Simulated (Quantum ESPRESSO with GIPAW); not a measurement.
# Chemical-shift anisotropy of ¹³C in C₂H₆O₂S

C₂H₆O₂S in the orthorhombic space group Cmcm. Shieldings were computed by the GIPAW method with PBEsol in Quantum ESPRESSO, after the atoms had been relaxed in the given cell. The plot shows what the C site would give in a powder that doesn't spin, from the shielding tensor alone; couplings to other nuclei are left out, and 0.89 ppm of broadening is added. No reference line is used, so all values count from the isotropic shift.

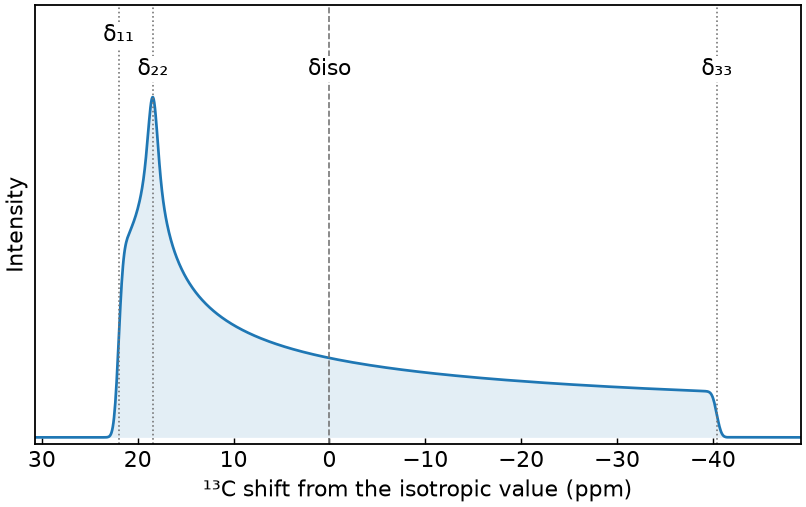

Each C atom has one S and three H at 1.10 to 1.76 Å. The pattern's two ends give δ₁₁ = 22.0 ppm and δ₃₃ = −40.4 ppm, its peak δ₂₂ = 18.4 ppm. The span is 62.4 ppm and the skew 0.89. Fast spinning at the magic angle would gather all this into one line at zero, the mean of the three.

Wall times in the study that this comes from, which may hold more runs than are used here (PBEsol, H6C2SO2, 22 atoms, k-mesh 3×3×2, cutoff 55 Ry), all on 4 MPI ranks of Arm Neoverse V2, shared host:

| program | run | wall time |
| --- | --- | --- |
| Quantum ESPRESSO's pw.x | SCF | 82 s |
| Quantum ESPRESSO's gipaw.x | NMR shieldings | 5.5 min |

Each time is that of one step. Some steps read the files of earlier runs, which need not all be listed here.

[This study's Quantum ESPRESSO runs used a patched development version (8.0dev).]
